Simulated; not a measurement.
**Run report: Ga$_{2}$O$_{3}$, single-point calculation**

Ga$_{2}$O$_{3}$ (slab, 20 atoms in the cell), computed with DFT, PBE, plane waves, PAW, no spin polarisation.

The structure derives from a Materials Project entry. Figures and captions count atoms from 1; the log counts them from 0 in places.

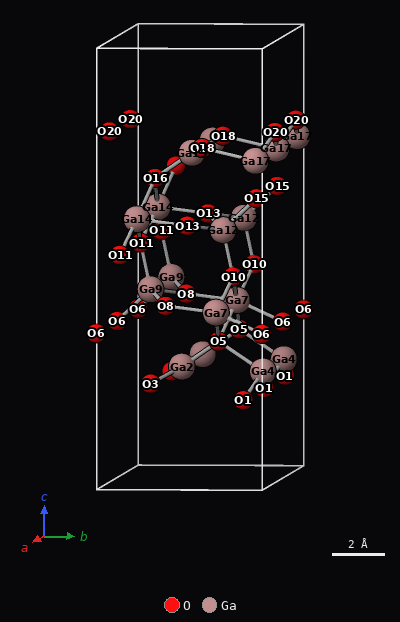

Figure 1. The structure (ball-and-stick view of the 2 × 1 repeat of the cell, with the vacuum cut short, seen slightly off an axis; atoms are numbered from 1 in the order of the input).

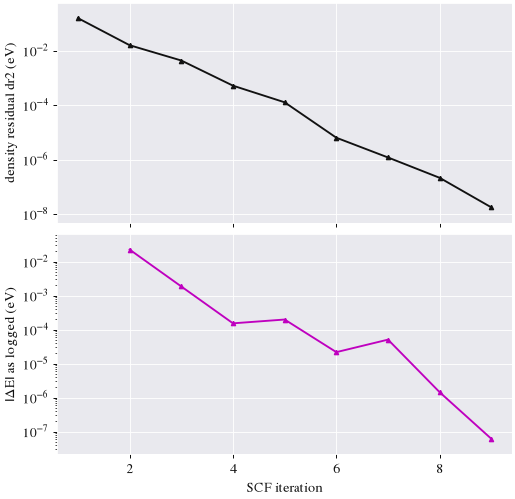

Figure 2. Convergence of the self-consistent field: density residual dr2 and size of the energy change against the SCF iteration. The residual falls at every step.

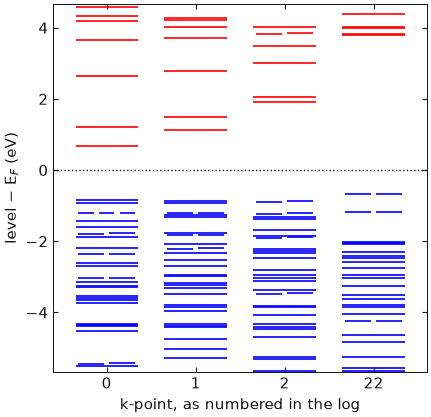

Figure 3. Kohn–Sham levels near the Fermi level (dotted) at the few k-points that the log prints; levels within 0.02 eV of each other stand side by side. Among these points the highest filled and lowest empty levels are 1.35 eV apart, which is the gap on the mesh.

The input and output of the run follow.

**The input**
```yaml
crystal:
  lattice:
    - [3.0832930754, 0.0, 0.0]
    - [-1.5416465377, 6.2271000396, 0.0]
    - [0.0, 0.0, 25.1735049156]
  atoms:
    - { symbol: O, position: [0.9393462732, 0.8787108765, 0.2950078859] }
    - { symbol: Ga, position: [0.207544495, 0.4151121543, 0.3330455501] }
    - { symbol: O, position: [0.6407818557, 0.281586062, 0.3146608946] }
    - { symbol: Ga, position: [0.4690989308, 0.9382161534, 0.3308731306] }
    - { symbol: O, position: [0.3257277976, 0.6514643007, 0.3747910713] }
    - { symbol: O, position: [-0.0007370382, -0.0014708255, 0.3996144935] }
    - { symbol: Ga, position: [0.8511603798, 0.7023238919, 0.4298441069] }
    - { symbol: O, position: [0.6887309355, 0.3774594657, 0.4367163217] }
    - { symbol: Ga, position: [0.1068252294, 0.2136473197, 0.4513744174] }
    - { symbol: O, position: [0.3725158098, 0.7450330989, 0.47666149] }
    - { symbol: O, position: [0.0746513602, 0.1493011774, 0.5233385076] }
    - { symbol: Ga, position: [0.3403419164, 0.6806868962, 0.5486255739] }
    - { symbol: O, position: [0.7584362408, 0.5168748139, 0.5632837199] }
    - { symbol: Ga, position: [0.596006755, 0.1920103228, 0.5701559009] }
    - { symbol: O, position: [0.4479041755, 0.8958050316, 0.6003855027] }
    - { symbol: O, position: [0.1214393109, 0.2428699117, 0.6252089286] }
    - { symbol: Ga, position: [0.9780681247, 0.9561180233, 0.6691268698] }
    - { symbol: O, position: [0.8063851981, 0.6127481436, 0.6853391087] }
    - { symbol: Ga, position: [0.2396226127, 0.4792221663, 0.6669544123] }
    - { symbol: O, position: [0.5078207741, 1.0156232894, 0.7049921134] }
  symmetry: { detect: false }
basis:
  ecutwfc: 420
  ecutrho_ratio: 8
kpoints:
  mp_grid: { grid: [9, 5, 1] }
hamiltonian:
  xc: pbe
scf:
  occupations: { method: gaussian, width: 0.05 }
output:
  forces: true
  eigenvalues: true
efield:
  axis: 3
  dipole_correction: true
  ramp_width: 0.04
```

Launched with:
```bash
dft run input.yaml --threads 4 --pin off --max-ram 8192MiB --backend cpu --events-out ev --progress --plain --runs-dir out
```

**What the program printed**
```
Engine: dft, aarch64-unknown-linux-gnu
Pseudopotentials: kind: paw
Pseudopotential: O, paw, valence charge 6, recommended cutoff 420 eV (normal), O.paw
Pseudopotential: Ga, paw, valence charge 13, recommended cutoff 420 eV (normal), Ga.paw
Functional definition: PBE
  parameter kappa = 0.804
  parameter beta = 0.06672455060314922
  exchange = pbe_x(kappa = kappa, mu = beta*pi^2/3)
  correlation = pbe_c(beta = beta)
Crystal: 20 atoms, lattice volume = 483.331 Å³
Basis set: ecut = 420 eV, 9401 PW (Γ), exchange–correlation on 60×128×480 points (8 copies of the dense FFT grid, shifted against one another)
Bands: 108, of which v1, the nominal top of the filled ones, is band 88 counted from 1 (87 counted from 0)
Symmetry: 1 space group operations
k-points: 23 of 45 (time reversal used)
Non-local potential: O, projectors of the file, l = 0: 2, l = 1: 2, l = 2: 1
Non-local potential: Ga, projectors of the file, l = 0: 2, l = 1: 2, l = 2: 3, l = 3: 1
PAW form: soft (Blöchl's): semilocal exchange-correlation on the pseudo side does not see the compensation charge
PAW one-centre angular grid: O, 110 points (default); XC on 64 Gauss nodes
PAW one-centre angular grid: Ga, 590 points (default); XC on 64 Gauss nodes
Initial density: superposition of atomic densities (neutral atoms: chi_scale 0, normalization atom), corrected by the library's trained network
Initial wavefunctions: pseudopotential atomic-orbital guess
Functional: x = pbe(κ = 0.804, μ = 0.2195149727645171), c = pbe(β = 0.06672455060314922)
SCF iter   1: F=—  HF=-37076.352890 eV  |F-HF|=—  |Δ(HF+E_count)|=         —  Δρ=2.79e-3  dr2=1.55e-1  ethr=1.77e-3  p=-0.000 e·Å  D=-8.43e-8 V/Å  ΔV_dip=0.00 eV  dr2_dipole=2.31e-9  V_vac-E_F(+/−)=6.28/6.28 eV  ⟨swp⟩=6.1  Hψ=10096  notcnv=0  defer=186
efield: sawtooth ramp at fractional position 0.9800 (placed from the atoms, in the widest stretch of the axis that holds none; the zero of the levels goes with the place), width 0.0400; the density the first Hamiltonian is built on has a dipole p = -0.000 e·Å; the dipole correction subtracts the counter field D = -8.43e-8 V/Å, which shifts the + side's vacuum level by +0.00 eV against the − side's; the planar-averaged density in the ramp window peaks in size at 1.5e-5 e/Å³
preconditioner: auto → Resta (q_TF=auto, 2.306 Å⁻¹)  ε∞=2.8  [insulator: Δε(μ)=1.448 eV  Ē_g=16.488 eV  σ=0.050 eV  W_gap=1.00  n_scr=98 (ndim 8)  ℏωp=22.4 eV  f_vac=0.520  D(μ)=0.00/eV (n_scr^D=0)  ε∞_Penn≈2.8  vacuum switching on, ρ_ref=2.0e-2 e/Å³]
SCF iter   2: F=—  HF=-37076.330206 eV  |F-HF|=—  |Δ(HF+E_count)|=   2.27e-2  Δρ=1.95e-3  dr2=1.57e-2  ethr=8.82e-5  p=0.000 e·Å  D=7.45e-6 V/Å  ΔV_dip=-0.00 eV  dr2_dipole=2.21e-9  V_vac-E_F(+/−)=6.44/6.44 eV  ⟨swp⟩=2.3  Hψ=3733  notcnv=0  defer=293
SCF iter   3: F=—  HF=-37076.328344 eV  |F-HF|=—  |Δ(HF+E_count)|=   1.86e-3  Δρ=7.78e-4  dr2=4.31e-3  ethr=8.95e-6  p=-0.000 e·Å  D=-9.61e-7 V/Å  ΔV_dip=0.00 eV  dr2_dipole=2.36e-10  V_vac-E_F(+/−)=6.53/6.53 eV  ⟨swp⟩=2.0  Hψ=4190  notcnv=0  defer=293
SCF iter   4: F=—  HF=-37076.328191 eV  |F-HF|=—  |Δ(HF+E_count)|=   1.53e-4  Δρ=3.49e-4  dr2=5.14e-4  ethr=2.45e-6  p=0.000 e·Å  D=3.10e-7 V/Å  ΔV_dip=-0.00 eV  dr2_dipole=3.37e-11  V_vac-E_F(+/−)=6.56/6.56 eV  ⟨swp⟩=3.0  Hψ=3983  notcnv=0  defer=293
SCF iter   5: F=—  HF=-37076.328389 eV  |F-HF|=—  |Δ(HF+E_count)|=   1.98e-4  Δρ=1.82e-4  dr2=1.26e-4  ethr=2.92e-7  p=-0.000 e·Å  D=-6.73e-7 V/Å  ΔV_dip=0.00 eV  dr2_dipole=7.93e-12  V_vac-E_F(+/−)=6.58/6.58 eV  ⟨swp⟩=2.6  Hψ=4011  notcnv=0  defer=293
SCF iter   6: F=—  HF=-37076.328411 eV  |F-HF|=—  |Δ(HF+E_count)|=   2.17e-5  Δρ=4.25e-5  dr2=6.32e-6  ethr=7.16e-8  p=-0.000 e·Å  D=-4.36e-7 V/Å  ΔV_dip=0.00 eV  dr2_dipole=1.73e-12  V_vac-E_F(+/−)=6.59/6.59 eV  ⟨swp⟩=2.5  Hψ=3995  notcnv=0  defer=293
SCF iter   7: F=—  HF=-37076.328360 eV  |F-HF|=—  |Δ(HF+E_count)|=   5.07e-5  Δρ=1.86e-5  dr2=1.19e-6  ethr=3.59e-9  p=-0.000 e·Å  D=-1.39e-7 V/Å  ΔV_dip=0.00 eV  dr2_dipole=1.96e-12  V_vac-E_F(+/−)=6.59/6.59 eV  ⟨swp⟩=2.7  Hψ=4398  notcnv=0  defer=293
SCF iter   8: F=—  HF=-37076.328362 eV  |F-HF|=—  |Δ(HF+E_count)|=   1.43e-6  Δρ=7.63e-6  dr2=2.13e-7  ethr=6.75e-10  p=-0.000 e·Å  D=-5.03e-7 V/Å  ΔV_dip=0.00 eV  dr2_dipole=2.93e-12  V_vac-E_F(+/−)=6.59/6.59 eV  ⟨swp⟩=2.0  Hψ=4144  notcnv=0  defer=293
SCF iter   9: F=-37076.328362 eV  HF=-37076.328362 eV  |F-HF|=2.08e-9  |Δ(HF+E_count)|=   6.08e-8  Δρ=2.16e-6  dr2=1.75e-8  ethr=5.68e-11  p=-0.000 e·Å  D=-2.63e-7 V/Å  ΔV_dip=0.00 eV  dr2_dipole=2.75e-14  V_vac-E_F(+/−)=6.59/6.59 eV  ⟨swp⟩=17.7  Hψ=13820  notcnv=0
SCF 1 converged in 9 iterations: F = -37076.328362 eV  dr2 = 1.75e-8
  greatest PAW one-centre occupation: 0.998 electrons in one spin orbital (limit 2), on the Ga atom at site 6 (counted from 0), in its partial waves of l = 2
SCF converged after 9 iterations
Free energy (F): -37076.328362 eV
Harris-Foulkes:  -37076.328362 eV  (|F-HF|=2.08e-9)
Internal energy: -37076.328362 eV  (E = F + TS)
E sigma→0 (E₀):  -37076.328362 eV
Fermi energy:    0.452795 eV
Dipole field:    D = -0.000000 V/Å  (p = -0.000001 e·Å, saw-weighted, corrected)
Work function:   Φ+ = 6.5864 eV   Φ− = 6.5864 eV
Levels:          The Fermi level and band energies are counted from a zero that moves with the ramp; work functions are not
--- Per-component energies (eV) ---
  E_band       = -1762.602091
  E_kinetic    = 3019.030051
  E_local      = -203911.613515  (includes V_loc(G=0)·N_el)
  E_nonlocal   = 4032.638064
  E_hartree    = 100249.279924
  E_xc         = -1420.232531
  E_vxc        = -1573.090341  (∫ρ·V_xc dr)
  E_paw        = -17872.505210  (= ΣΔE_a)
  E_vpaw       = -3828.134284  (= ΣTr[D̂ρ^β])
  E_aug_tail   = 0.001674  (compensation charges beyond the density's cutoff)
  E_efield     = 0.000000  (sawtooth field / dipole correction)
  E_vefield    = -0.000000  (∫n·V_field dr)
  E_ewald      = 78827.073181
  E_smearing   = -0.000000  (= −TS)
  E_closure    = -0.000000  (closes the sum)
  Σ components = -37076.328362   (vs F -37076.328362, Δ=0.00e0)
--- Forces (eV/Å), atoms counted from 1 ---
  atom   1  O      0.00000324     0.00103705    -0.00246467
  atom   2  Ga     0.00000314    -0.00144235    -0.00156182
  atom   3  O      0.00000066    -0.00939865    -0.00189763
  atom   4  Ga    -0.00002840    -0.00478321     0.00720787
  atom   5  O      0.00000380     0.00282998    -0.00370158
  atom   6  O      0.00001293     0.00379863    -0.00271656
  atom   7  Ga     0.00000501     0.00534254     0.00475297
  atom   8  O      0.00000027    -0.00072965    -0.00115583
  atom   9  Ga     0.00000087     0.00250789     0.00243032
  atom  10  O     -0.00000198    -0.00160237    -0.00133227
  atom  11  O      0.00000166     0.00160204     0.00133178
  atom  12  Ga    -0.00000082    -0.00250658    -0.00242516
  atom  13  O     -0.00000015     0.00072794     0.00115180
  atom  14  Ga    -0.00000502    -0.00534282    -0.00475359
  atom  15  O     -0.00001277    -0.00379783     0.00271571
  atom  16  O     -0.00000365    -0.00283059     0.00370088
  atom  17  Ga     0.00002809     0.00478494    -0.00720420
  atom  18  O     -0.00000099     0.00940123     0.00189680
  atom  19  Ga    -0.00000304     0.00144039     0.00156353
  atom  20  O     -0.00000332    -0.00103816     0.00246117
  max |Σ_I F_I| component: 4.71e-7 eV/Å
--- Band table (eV; the first three rows and the last of 23) ---
  k-point 0: bands = ["-19.5958", "-19.5637", "-19.1597", "-19.0483", "-18.4315", "-18.3310", "-18.0280", "-18.0146", "-17.6732", "-17.6561", "-16.7972", "-16.7936", "-14.7957", "-14.7957", "-14.7284", "-14.7283", "-14.6522", "-14.6522", "-14.5892", "-14.5823", "-14.3662", "-14.3613", "-13.7265", "-13.6988", "-13.6977", "-13.6520", "-13.6370", "-13.6267", "-13.6237", "-13.6236", "-13.5108", "-13.4920", "-13.4083", "-13.4030", "-13.3974", "-13.3790", "-13.3710", "-13.3417", "-13.2440", "-13.2113", "-13.0939", "-13.0921", "-13.0920", "-13.0387", "-12.9956", "-12.9774", "-12.9286", "-12.8904", "-12.8361", "-12.8361", "-12.5087", "-12.5054", "-7.4943", "-7.0088", "-6.1257", "-6.0623", "-5.4786", "-5.0501", "-4.9911", "-4.9842", "-4.0700", "-3.9200", "-3.8996", "-3.8792", "-3.2962", "-3.1939", "-3.1544", "-3.0803", "-2.8411", "-2.8142", "-2.6945", "-2.5914", "-2.5871", "-2.2400", "-2.1614", "-1.9044", "-1.8995", "-1.7496", "-1.4383", "-1.3445", "-1.3314", "-1.1556", "-0.9776", "-0.7635", "-0.7539", "-0.7530", "-0.4626", "-0.3881", "1.1257", "1.6535", "3.0979", "4.1114", "4.6515", "4.7784", "5.0411", "5.3403", "5.7696", "6.3503", "6.5834", "6.7649", "6.8064", "6.8981", "7.5114", "7.6406", "8.0143", "8.6476", "8.6686", "9.0489"]
  k-point 1: bands = ["-19.5651", "-19.5386", "-19.1607", "-19.0689", "-18.4486", "-18.3642", "-18.0800", "-17.9709", "-17.6707", "-17.6491", "-16.8003", "-16.7960", "-14.7959", "-14.7959", "-14.7275", "-14.7274", "-14.6522", "-14.6522", "-14.5878", "-14.5801", "-14.3763", "-14.3717", "-13.7307", "-13.7033", "-13.6960", "-13.6560", "-13.6424", "-13.6260", "-13.6240", "-13.6218", "-13.5237", "-13.4989", "-13.4272", "-13.4049", "-13.3995", "-13.3975", "-13.3761", "-13.3679", "-13.3111", "-13.2096", "-13.0921", "-13.0919", "-13.0704", "-13.0028", "-13.0007", "-12.9752", "-12.8884", "-12.8357", "-12.8356", "-12.7859", "-12.4940", "-12.4874", "-7.3970", "-6.9277", "-6.3543", "-5.8229", "-5.5872", "-5.2844", "-4.8264", "-4.5650", "-4.2919", "-3.9563", "-3.9265", "-3.8830", "-3.5044", "-3.3979", "-3.3527", "-3.0307", "-2.8556", "-2.7850", "-2.7115", "-2.5227", "-2.4924", "-2.2568", "-2.0692", "-1.8733", "-1.7542", "-1.7358", "-1.6263", "-1.3798", "-1.3650", "-1.3056", "-0.8706", "-0.8054", "-0.7676", "-0.7570", "-0.4743", "-0.4096", "1.5667", "1.9521", "3.2331", "4.1558", "4.4801", "4.6633", "4.7367", "5.2837", "5.5424", "6.2655", "6.6097", "6.8599", "6.9239", "7.0305", "7.2721", "7.7627", "8.0850", "8.3962", "8.5411", "8.9137"]
  k-point 2: bands = ["-19.5062", "-19.4916", "-19.1621", "-19.1192", "-18.4719", "-18.4187", "-18.1177", "-17.9476", "-17.6655", "-17.6402", "-16.8053", "-16.7999", "-14.7964", "-14.7964", "-14.7261", "-14.7260", "-14.6522", "-14.6522", "-14.5853", "-14.5762", "-14.3924", "-14.3885", "-13.7410", "-13.7076", "-13.6963", "-13.6699", "-13.6425", "-13.6272", "-13.6230", "-13.6210", "-13.5452", "-13.5074", "-13.4791", "-13.4501", "-13.4068", "-13.3984", "-13.3714", "-13.3635", "-13.3077", "-13.2637", "-13.0921", "-13.0919", "-13.0278", "-13.0054", "-13.0020", "-12.9642", "-12.8349", "-12.8348", "-12.8052", "-12.6837", "-12.4628", "-12.4485", "-7.1992", "-6.8434", "-6.4165", "-5.9546", "-5.3819", "-5.1971", "-4.8560", "-4.8082", "-4.2472", "-4.0100", "-3.9670", "-3.8797", "-3.6276", "-3.4036", "-3.3650", "-3.0263", "-3.0075", "-2.9174", "-2.6759", "-2.5907", "-2.4890", "-2.3495", "-2.0284", "-1.8758", "-1.8231", "-1.7653", "-1.4486", "-1.4287", "-1.4112", "-1.2361", "-0.9172", "-0.8794", "-0.7724", "-0.7624", "-0.4423", "-0.4303", "2.3744", "2.5075", "3.4738", "3.9446", "4.2857", "4.3025", "4.4695", "5.1681", "5.2406", "5.9997", "6.4715", "6.8854", "7.1280", "7.3265", "7.5270", "7.8792", "7.9636", "8.0964", "8.3002", "8.6154"]
  k-point 22: bands = ["-19.0629", "-19.0625", "-18.6700", "-18.6642", "-18.1944", "-18.1077", "-17.9959", "-17.9621", "-17.4611", "-17.4478", "-16.5649", "-16.5649", "-14.8401", "-14.8394", "-14.7642", "-14.7641", "-14.7000", "-14.7000", "-14.3847", "-14.3835", "-13.9838", "-13.9824", "-13.6374", "-13.5950", "-13.5667", "-13.5657", "-13.5428", "-13.5130", "-13.5051", "-13.5012", "-13.4832", "-13.4695", "-13.4353", "-13.4172", "-13.4006", "-13.3876", "-13.2249", "-13.2115", "-13.0850", "-13.0451", "-12.9790", "-12.9760", "-12.9697", "-12.9673", "-12.9486", "-12.9431", "-12.8022", "-12.7974", "-12.7699", "-12.7294", "-12.1187", "-12.1123", "-7.6274", "-7.5595", "-7.1118", "-6.8910", "-6.7752", "-6.4399", "-6.0382", "-5.8597", "-5.4992", "-5.2028", "-5.1015", "-4.8093", "-4.3735", "-4.1857", "-3.8032", "-3.7873", "-3.5958", "-3.4027", "-3.3368", "-3.1870", "-3.0471", "-2.8153", "-2.5867", "-2.5001", "-2.3114", "-2.1454", "-2.0156", "-1.9523", "-1.8560", "-1.6174", "-1.5947", "-1.5586", "-0.7230", "-0.7162", "-0.2292", "-0.2218", "4.2592", "4.2799", "4.4536", "4.4868", "4.8358", "5.2024", "5.8039", "6.0555", "6.3888", "6.4334", "6.9677", "7.1195", "7.7169", "8.3811", "8.5931", "9.1643", "9.2572", "9.3957", "9.5526", "9.8388"]
```

**Key numbers**

```tsv
quantity	value
outcome	converged
electrons treated	176
free energy	−37076.3284 eV
Fermi energy	0.453 eV
gap on the k-point mesh	1.35 eV
largest force (length of the vector)	0.010 eV/Å
hardware	4 threads of Arm Neoverse V1, 24 GiB of memory available, shared host
wall time	60 s (CPU time 4 min)
peak memory	2.1 GiB
```

Settings chosen away from the usual ones: basis.ecutrho_ratio set to 8; crystal.symmetry set to {"detect": false}.
